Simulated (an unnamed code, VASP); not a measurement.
# AgCl in two plane-wave programs

One calculation is typed for both programs; each brings its own data sets and cutoff. How far apart do they land? The cell comes out of the VASP series on this material, whose earlier steps may have relaxed, scaled or displaced it; both programs get it as it stands.

Main program and level: unnamed code; plane waves, with VASP 6.6.1 beside it; single point at LDA, band structure at LDA, spin-orbit coupling and band structure at LDA.

### Step 1. Set-up

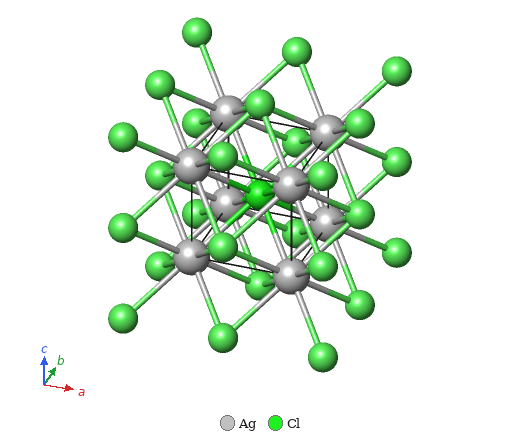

The starting structure, seen from a free direction (silver light grey, chlorine green). Some periodic images of atoms are drawn too.

### Step 2. The unnamed code: single point, LDA

The unnamed code runs on its default PAW (the set named soft_2) files.

With cell and atoms fixed, the geometry can't cause a difference; cores, projectors, grids and the points listed under the comparison can.

Input file input.yaml:

```yaml
crystal:
  lattice:
    - [3.433973, 0.0, 0.0]
    - [0.0, 3.433973, 0.0]
    - [0.0, 0.0, 3.433973]
  atoms:
    - { symbol: Ag, position: [0.0, 0.0, 0.0] }
    - { symbol: Cl, position: [0.5, 0.5, 0.5] }
hamiltonian:
  xc: lda
  pseudopotentials: { kind: paw }
kpoints:
  mp_grid: { grid: [8, 8, 8] }
scf:
  occupations: { method: gaussian, width: 0.02 }
  n_extra_bands: 4
output:
  forces: true
  stress: true
  eigenvalues: true
  write_density: true
  write_potential: true
  elf: true
  volumetric_format: npy
```

On the command line:

```
dft run input.yaml --threads 2 --pin off --max-ram 4608MiB --backend cpu --events-out ev --progress --plain --runs-dir out
```

Numbers of over 12 decimals in the logs are rounded to 6 here.

The program printed:

```text
scf.n_extra_bands = 4 over 13 filled bands (N_el = 26.0): the run solves 17 bands
Engine: dft, x86_64-unknown-linux-gnu
Pseudopotentials: kind: paw
Pseudopotential: Ag, paw, valence charge 19, recommended cutoff 420 eV (normal), Ag.paw
Pseudopotential: Cl, paw, valence charge 7, recommended cutoff 420 eV (normal), Cl.paw
Functional definition: SPW92
  exchange = slater_x
  correlation = pw_c
Crystal: 2 atoms, lattice volume = 40.494 Å³
Basis set: ecut = 420 eV, 751 PW (Γ)
Bands: 17, of which v1, the nominal top of the filled ones, is band 13 counted from 1 (12 counted from 0)
Symmetry: 48 space group operations
Space group: Pm-3m (ITA 221), of the structure as read, at distance tolerance 3.4e-5 Å
k-points: 35 of 512
Non-local potential: Ag, projectors of the file, l = 0: 3, l = 1: 2, l = 2: 2, l = 3: 1
Non-local potential: Cl, projectors of the file, l = 0: 2, l = 1: 2, l = 2: 2
PAW form: soft (Blöchl's): semilocal exchange-correlation on the pseudo side does not see the compensation charge
PAW frozen core: Ag, regenerated for the run's functional, and the local potential with it (the file was generated under x = pbe(κ = 0.804, μ = 0.219515), c = pbe(β = 0.066725))
PAW frozen core: Cl, regenerated for the run's functional, and the local potential with it (the file was generated under x = pbe(κ = 0.804, μ = 0.219515), c = pbe(β = 0.066725))
PAW one-centre angular grid: Ag, 590 points (default); XC on 64 Gauss nodes
PAW one-centre angular grid: Cl, 110 points (default); XC on 64 Gauss nodes
Initial density: superposition of atomic densities (neutral atoms: chi_scale 0, normalization atom), corrected by the library's trained network
Initial wavefunctions: pseudopotential atomic-orbital guess
Functional: x = slater, c = lda
SCF iter   1: F=—  HF=-8502.544682 eV  |F-HF|=—  |Δ(HF+E_count)|=         —  Δρ=1.10e-2  dr2=4.64e-2  ethr=1.77e-3  ⟨swp⟩=5.1  Hψ=2843  notcnv=0
preconditioner: auto → none  [insulator: Δε(μ)=0.142 eV  Ē_g=10.791 eV  σ=0.020 eV  W_gap=1.00  n_scr=6 (ndim 8)  ℏωp=24.8 eV  f_vac=0.000  D(μ)=0.00/eV (n_scr^D=0)  ε∞_Penn≈6.3]
SCF iter   2: F=—  HF=-8502.530621 eV  |F-HF|=—  |Δ(HF+E_count)|=   1.41e-2  Δρ=4.17e-3  dr2=3.00e-3  ethr=1.78e-4  ⟨swp⟩=2.2  Hψ=1280  notcnv=0
SCF iter   3: F=—  HF=-8502.529653 eV  |F-HF|=—  |Δ(HF+E_count)|=   9.68e-4  Δρ=1.79e-3  dr2=6.31e-4  ethr=1.15e-5  ⟨swp⟩=2.2  Hψ=1072  notcnv=0
SCF iter   4: F=—  HF=-8502.529523 eV  |F-HF|=—  |Δ(HF+E_count)|=   1.30e-4  Δρ=8.14e-4  dr2=2.72e-4  ethr=2.43e-6  ⟨swp⟩=2.0  Hψ=903  notcnv=0
SCF iter   5: F=—  HF=-8502.529436 eV  |F-HF|=—  |Δ(HF+E_count)|=   8.73e-5  Δρ=1.17e-4  dr2=5.18e-6  ethr=1.05e-6  ⟨swp⟩=2.4  Hψ=774  notcnv=0
SCF iter   6: F=—  HF=-8502.529431 eV  |F-HF|=—  |Δ(HF+E_count)|=   4.22e-6  Δρ=1.07e-5  dr2=3.50e-8  ethr=3.85e-10  ⟨swp⟩=6.7  Hψ=3991  notcnv=0
SCF iter   7: F=-8502.529431 eV  HF=-8502.529431 eV  |F-HF|=4.55e-11  |Δ(HF+E_count)|=   6.85e-9  Δρ=4.77e-7  dr2=6.83e-11  ethr=1.35e-10  ⟨swp⟩=5.1  Hψ=3223  notcnv=0
SCF 1 converged in 7 iterations: F = -8502.529431 eV  dr2 = 6.83e-11
  greatest PAW one-centre occupation: 1.002 electrons in one spin orbital (limit 2), on the Ag atom at site 0 (counted from 0), in its partial waves of l = 0
SCF converged after 7 iterations
Free energy (F): -8502.529431 eV
Harris-Foulkes:  -8502.529431 eV  (|F-HF|=4.55e-11)
Internal energy: -8502.529431 eV  (E = F + TS)
E sigma→0 (E₀):  -8502.529431 eV
Fermi energy:    8.257933 eV
--- Per-component energies (eV) ---
  E_band       = -349.891722
  E_kinetic    = 686.935273
  E_local      = -3090.246352  (includes V_loc(G=0)·N_el)
  E_nonlocal   = 120.910899
  E_hartree    = 1350.314457
  E_xc         = -286.407999
  E_vxc        = -351.881792  (∫ρ·V_xc dr)
  E_paw        = -4398.695155  (= ΣΔE_a)
  E_vpaw       = -416.238644  (= ΣTr[D̂ρ^β])
  E_aug_tail   = 0.000362  (compensation charges beyond the density's cutoff)
  E_ewald      = -2886.256214
  E_core_change = 0.915299  (= ΣΔE_core)
  E_smearing   = -0.000000  (= −TS)
  E_closure    = 0.000000  (closes the sum)
  Σ components = -8502.529431   (vs F -8502.529431, Δ=0.00e0)
--- Forces (eV/Å), atoms counted from 1 ---
  atom   1  Ag    -0.00000000    -0.00000000     0.00000000
  atom   2  Cl     0.00000000    -0.00000000     0.00000000
  max |Σ_I F_I| component: 7.26e-30 eV/Å
--- Stress (GPa, compression-positive) ---
       -7.581999      -0.000000       0.000000
        0.000000      -7.581999       0.000000
        0.000000       0.000000      -7.581999
  P = ⅓ Tr σ = -7.5820 GPa (-75.820 kbar)
--- Band table (eV; the first three rows and the last of 35) ---
  k-point 0: bands = [... 9 lower, 6.2730, 6.6028, 6.6028, 6.6028, 8.3943, 17.2898, 17.2898, 21.4624]
  k-point 1: bands = [... 9 lower, 6.1194, 6.2804, 7.0161, 7.0161, 9.1777, 17.2837, 17.3014, 20.5677]
  k-point 2: bands = [... 9 lower, 6.1831, 6.2986, 7.5438, 7.5438, 10.3705, 16.4840, 17.2674, 19.1987]
  k-point 34: bands = [... 9 lower, 6.6005, 7.9304, 7.9304, 7.9304, 12.6282, 12.6282, 12.6282, 14.5162]
```

Wall time 2.2 s (2 threads of AMD EPYC 7B13 (Zen 3), shared host); peak memory 0.35 GiB; 2.9 s of CPU time.

The run ends at a pressure of -7.58 GPa.

### Step 3. VASP: single point, LDA

The same cell, functional (in two slightly different forms), mesh and smearing now go to VASP, with its own data sets and cutoff.

Lines of VASP's logs that name or quote its potential files are left out.

Input file INCAR:

```
SYSTEM = AgCl
PREC = Accurate
ENCUT = 400
EDIFF = 1E-08
NELM = 100
ISMEAR = 0
SIGMA = 0.02
LREAL = .FALSE.
ALGO = Normal
GGA = CA
NBANDS = 15
LASPH = .TRUE.
LORBIT = 11
LWAVE = .FALSE.
LCHARG = .FALSE.
KPAR = 4
```

Input file POSCAR:

```
AgCl
1.0
    3.4339730000      0.0000000000      0.0000000000
    0.0000000000      3.4339730000      0.0000000000
    0.0000000000      0.0000000000      3.4339730000
Ag Cl
1 1
Direct
    0.0000000000      0.0000000000      0.0000000000
    0.5000000000      0.5000000000      0.5000000000
```

Input file KPOINTS:

```
Automatic mesh
0
Gamma
8 8 8
0 0 0
```

Input file KPOINTS_OPT:

```
points round the band edges
26
Reciprocal
  0.5000000000   0.0000000000   0.0000000000 1
  0.0000000000   0.0000000000   0.0000000000 1
  0.4956277298   0.0000000000   0.0000000000 1
  0.5043722702   0.0000000000   0.0000000000 1
  0.5000000000  -0.0043722702   0.0000000000 1
  0.5000000000   0.0043722702   0.0000000000 1
  0.5000000000   0.0000000000  -0.0043722702 1
  0.5000000000   0.0000000000   0.0043722702 1
  0.4836039867   0.0000000000   0.0000000000 1
  0.5163960133   0.0000000000   0.0000000000 1
  0.5000000000  -0.0163960133   0.0000000000 1
  0.5000000000   0.0163960133   0.0000000000 1
  0.5000000000   0.0000000000  -0.0163960133 1
  0.5000000000   0.0000000000   0.0163960133 1
 -0.0043722702   0.0000000000   0.0000000000 1
  0.0043722702   0.0000000000   0.0000000000 1
  0.0000000000  -0.0043722702   0.0000000000 1
  0.0000000000   0.0043722702   0.0000000000 1
  0.0000000000   0.0000000000  -0.0043722702 1
  0.0000000000   0.0000000000   0.0043722702 1
 -0.0163960133   0.0000000000   0.0000000000 1
  0.0163960133   0.0000000000   0.0000000000 1
  0.0000000000  -0.0163960133   0.0000000000 1
  0.0000000000   0.0163960133   0.0000000000 1
  0.0000000000   0.0000000000  -0.0163960133 1
  0.0000000000   0.0000000000   0.0163960133 1
```

Potentials, in the order of the species: Ag and Cl (LDA family, release 64).

On the command line:

```
mpirun -np 4 vasp_std
```

The program printed:

```text
[banner, memory and clock lines left out]
running    4 mpi-ranks, on    1 nodes
 distrk:  each k-point on    1 cores,    4 groups
 distr:  one band on    1 cores,    1 groups

 POSCAR found type information on POSCAR AgCl
 POSCAR found :  2 types and       2 ions
 LDA part: xc-table for (Slater(with rela. corr.)+CA(PZ))
 , standard interpolation
 POSCAR, INCAR and KPOINTS ok, starting setup
 FFT: planning ... GRIDC
 FFT: planning ... GRID_SOFT
 FFT: planning ... GRID
 WAVECAR not read
 entering main loop
       N       E                     dE             d eps       ncg     rms          rms(c)
DAV:   1     0.827204025208E+02    0.82720E+02   -0.74735E+03  1090   0.876E+02
DAV:   2    -0.389354333476E+01   -0.86614E+02   -0.78367E+02  1281   0.205E+02
DAV:   3    -0.665680196080E+01   -0.27633E+01   -0.27566E+01  1225   0.395E+01
DAV:   4    -0.667377813408E+01   -0.16976E-01   -0.16975E-01  1344   0.342E+00
DAV:   5    -0.667397215676E+01   -0.19402E-03   -0.19402E-03  1260   0.356E-01    0.559E+00
DAV:   6    -0.641339498858E+01    0.26058E+00   -0.44090E-01  1261   0.949E+00    0.388E+00
DAV:   7    -0.640370713549E+01    0.96879E-02   -0.10046E-01  1085   0.223E+00    0.202E+00
DAV:   8    -0.639809902107E+01    0.56081E-02   -0.79036E-03  1225   0.815E-01    0.331E-01
DAV:   9    -0.639772645707E+01    0.37256E-03   -0.49723E-04  1274   0.382E-01    0.672E-02
DAV:  10    -0.639773827277E+01   -0.11816E-04   -0.80245E-05  1225   0.808E-02    0.287E-02
DAV:  11    -0.639773800467E+01    0.26809E-06   -0.98729E-07  1323   0.959E-03    0.283E-03
DAV:  12    -0.639773800078E+01    0.38981E-08   -0.51341E-08  1324   0.340E-03
   1 F= -.63977380E+01 E0= -.63977380E+01  d E =-.617833E-12
 Start KPOINTS_OPT (optional k-point list driver)
k-point batch [1-26\26]
       N       E                     dE             ncg
DAV:   1     0.279691404188E+04   -0.35762E+04      804
DAV:   2     0.500805354239E+03   -0.22961E+04      948
DAV:   3     0.430392018795E+03   -0.70413E+02      927
DAV:   4     0.429989642117E+03   -0.40238E+00      990
DAV:   5     0.429984585340E+03   -0.50568E-02      920
DAV:   6     0.429984501871E+03   -0.83469E-04      997
DAV:   7     0.429984500317E+03   -0.15538E-05      927
DAV:   8     0.429984500289E+03   -0.28221E-07      941
DAV:   9     0.429984500286E+03   -0.28513E-08      705
```

Parts of OUTCAR (step 3):

```text
ion  position               nearest neighbor table
   1  0.000  0.000  0.000-   2 2.97   2 2.97   2 2.97   2 2.97   2 2.97   2 2.97   2 2.97   2 2.97

  LATTYP: Found a simple cubic cell.
 ALAT       =     3.4339730000

 Subroutine GETGRP returns: Found 48 space group operations
 (whereof 48 operations were pure point group operations)

The static configuration has the point symmetry O_h .

 Found     35 irreducible k-points:

   k-points           NKPTS =     35   k-points in BZ     NKDIM =     35   number of bands    NBANDS=     15

   dimension x,y,z NGX =    24 NGY =   24 NGZ =   24
   dimension x,y,z NGXF=    48 NGYF=   48 NGZF=   48

   ENCUT  =  400.0 eV  29.40 Ry    5.42 a.u.   5.60  5.60  5.60*2*pi/ulx,y,z

   NELECT =      18.0000    total number of electrons

 k-points in reciprocal lattice and weights: Automatic mesh
   0.00000000  0.00000000  0.00000000       0.002
   0.12500000  0.00000000  0.00000000       0.012
   0.25000000  0.00000000  0.00000000       0.012
   0.37500000  0.00000000  0.00000000       0.012
   0.50000000  0.00000000  0.00000000       0.006
   0.12500000  0.12500000  0.00000000       0.023
   0.25000000  0.12500000  0.00000000       0.047
   0.37500000  0.12500000  0.00000000       0.047
   0.50000000  0.12500000  0.00000000       0.023
[...]
0.50000000  0.50000000  0.37500000       0.012
   0.50000000  0.50000000  0.50000000       0.002

 average (electrostatic) potential at core
       1 -73.4116       2 -94.7672

 E-fermi :   3.7655

 k-point     1 :       0.0000    0.0000    0.0000
  band No.  band energies     occupation
    ...
      5       1.8213      2.00000
      6       1.8213      2.00000
      7       2.1646      2.00000
      8       2.1646      2.00000
      9       2.1646      2.00000
     10       3.9823      0.00000
     11      12.9649      0.00000
     12      12.9649      0.00000
     13      17.0127      0.00000
     14      17.0127      0.00000
    ...

 k-point     2 :       0.1250    0.0000    0.0000
  band No.  band energies     occupation
    ...
      5       1.4688      2.00000
      6       1.6799      2.00000
      7       1.8288      2.00000
      8       2.5742      2.00000
      9       2.5742      2.00000
     10       4.7609      0.00000
     11      12.9546      0.00000
     12      12.9606      0.00000
     13      16.2072      0.00000
     14      16.2072      0.00000
    ...

 k-point     3 :       0.2500    0.0000    0.0000
  band No.  band energies     occupation
    ...
      5       1.0899      2.00000
      6       1.7356      2.00000
      7       1.8470      2.00000
      8       3.1021      2.00000
      9       3.1021      2.00000
     10       5.9516      0.00000
     11      12.0812      0.00000
     12      12.9486      0.00000
     13      14.8683      0.00000
     14      14.8683      0.00000
    ...

  Total       -1.9712360     -1.9712360     -1.9712360      0.0000000     -0.0000000      0.0000000
  in kB      -77.9935308    -77.9935308    -77.9935308      0.0000000     -0.0000000      0.0000000
  external PRESSURE =     -77.9935308 kB  Pullay stress =       0.0000000 kB

  energy-cutoff  :      400.00
  volume of cell :       40.49
      direct lattice vectors                 reciprocal lattice vectors
     3.433973000  0.000000000  0.000000000     0.291207881  0.000000000  0.000000000
     0.000000000  3.433973000  0.000000000     0.000000000  0.291207881  0.000000000
     0.000000000  0.000000000  3.433973000     0.000000000  0.000000000  0.291207881

 POSITION                                       TOTAL-FORCE (eV/Angst)
 -----------------------------------------------------------------------------------
      0.00000      0.00000      0.00000         0.000000      0.000000      0.000000
      1.71699      1.71699      1.71699         0.000000      0.000000      0.000000
 -----------------------------------------------------------------------------------
    total drift:                                0.000000      0.000000     -0.000000

  FREE ENERGIE OF THE ION-ELECTRON SYSTEM (eV)
  ---------------------------------------------------
  free  energy   TOTEN  =        -6.3977380008 eV

  energy  without entropy=       -6.3977380008  energy(sigma->0) =       -6.39773800

 total charge
# of ion       s       p       d       tot
------------------------------------------
    1        0.179   0.122   9.330   9.632
    2        1.607   3.416   0.000   5.023
--------------------------------------------------
tot          1.787   3.539   9.330  14.655

[... 3 further parts left out ...]
```

The run ends at a pressure of -7.80 GPa.

### Step 4. Differences

Known differences besides the PAW data sets themselves: the two LDA forms differ slightly; the data sets hold 26 valence electrons in the unnamed code (default PAW (the set named soft_2) files) and 18 in VASP; the cutoff is 420 eV in the unnamed code and 400 eV in VASP; the unnamed code makes its cores anew for this functional, VASP keeps those of its LDA data sets. Total energies have different zeros and are not compared.

Compared:

```csv
quantity,unnamed code,VASP,difference
pressure (GPa),-7.58,-7.80,+0.22
gap on the k mesh (eV),0.275,0.304,-0.029
```

### Step 5. The unnamed code: band structure, LDA, spin-orbit coupling

The same path points are solved in both programs, so levels can be compared one by one.

The cell comes out of the VASP series on this material, whose earlier steps may have relaxed, scaled or displaced it; both programs get it as it stands.

Input file input.yaml:

```yaml
crystal:
  lattice:
    - [3.433973, 0.0, 0.0]
    - [0.0, 3.433973, 0.0]
    - [0.0, 0.0, 3.433973]
  atoms:
    - { symbol: Ag, position: [0.0, 0.0, 0.0] }
    - { symbol: Cl, position: [0.5, 0.5, 0.5] }
hamiltonian:
  xc: lda
  pseudopotentials: { kind: paw_fr }
magnetization:
  noncollinear: true
  spin_orbit: true
kpoints:
  mp_grid: { grid: [8, 8, 8] }
  band_path:
    path:
      - [0.0, 0.0, 0.0]
      - [0.0, 0.1, 0.0]
      - [0.0, 0.2, 0.0]
      - [0.0, 0.3, 0.0]
      - [0.0, 0.43333, 0.0]
      - [0.0, 0.5, 0.0]
      - [0.1, 0.5, 0.0]
      - [0.2, 0.5, 0.0]
      - [0.33333, 0.5, 0.0]
      - [0.43333, 0.5, 0.0]
      - [0.5, 0.5, 0.0]
      - [0.36667, 0.36667, 0.0]
      - [0.26667, 0.26667, 0.0]
      - [0.16667, 0.16667, 0.0]
      - [0.06667, 0.06667, 0.0]
      - [0.03333, 0.03333, 0.03333]
      - [0.13333, 0.13333, 0.13333]
      - [0.23333, 0.23333, 0.23333]
      - [0.33333, 0.33333, 0.33333]
      - [0.46667, 0.46667, 0.46667]
      - [0.46667, 0.5, 0.46667]
      - [0.36667, 0.5, 0.36667]
      - [0.23333, 0.5, 0.23333]
      - [0.13333, 0.5, 0.13333]
      - [0.03333, 0.5, 0.03333]
      - [0.5, 0.5, 0.03333]
      - [0.5, 0.5, 0.16667]
      - [0.5, 0.5, 0.26667]
      - [0.5, 0.5, 0.36667]
      - [0.5, 0.5, 0.5]
    npoints: 1
scf:
  occupations: { method: gaussian, width: 0.02 }
  n_extra_bands: 14
output:
  forces: true
  stress: true
  eigenvalues: true
```

On the command line:

```
dft run input.yaml --threads 2 --pin off --max-ram 4608MiB --backend cpu --events-out ev --progress --plain --runs-dir out
```

The program printed:

```text
[...]
non-collinear run that drives no moment, with spin-orbit: no starting moment large enough to seed its density (crystal.atoms[].spin), no starting occupations that ask for one, no magnetisation constraint and no magnetic field, so the semilocal B_xc is pinned to zero
Crystal: 2 atoms, lattice volume = 40.494 Å³
Basis set: ecut = 420 eV, 751 PW (Γ)
[...]
k-point 1: bands = [... 22 lower, 6.9563, 6.9563, 7.1072, 7.1072, 9.1792, 9.1792, 17.2866, 17.2866, ... 10 higher]
  k-point 2: bands = [... 22 lower, 7.4810, 7.4810, 7.6362, 7.6362, 10.3710, 10.3710, 16.4731, 16.4731, ... 10 higher]
  k-point 34: bands = [... 22 lower, 7.9178, 7.9178, 8.0498, 8.0498, 12.3913, 12.3913, 12.7389, 12.7389, ... 10 higher]
[key lines of the parts left out:]
SCF converged after 7 iterations
Magnetization: |M| = 0.0000 μB,  M = (+0.0000, +0.0000, +0.0000) μB
Free energy (F): -8504.804617 eV
Fermi energy:    8.304420 eV
P = ⅓ Tr σ = -7.6112 GPa (-76.112 kbar)
```

The job ended after 5.7 s (2 threads; peak memory 0.48 GiB).

(Part 1 of 2 ends here.)

[Lines on the potential files, build, host, timing and source positions are cut from VASP's logs without a mark.]

[Logs are printed without paths, hosts, clocks, repeated set-up lines and the standing remarks that a program may print on its own settings, such as how far it seeks lower states.]

[Hosts, paths, dates, database ids (printed as entryN), source tags and the programs' standing remarks are cut or masked in the printed files.]
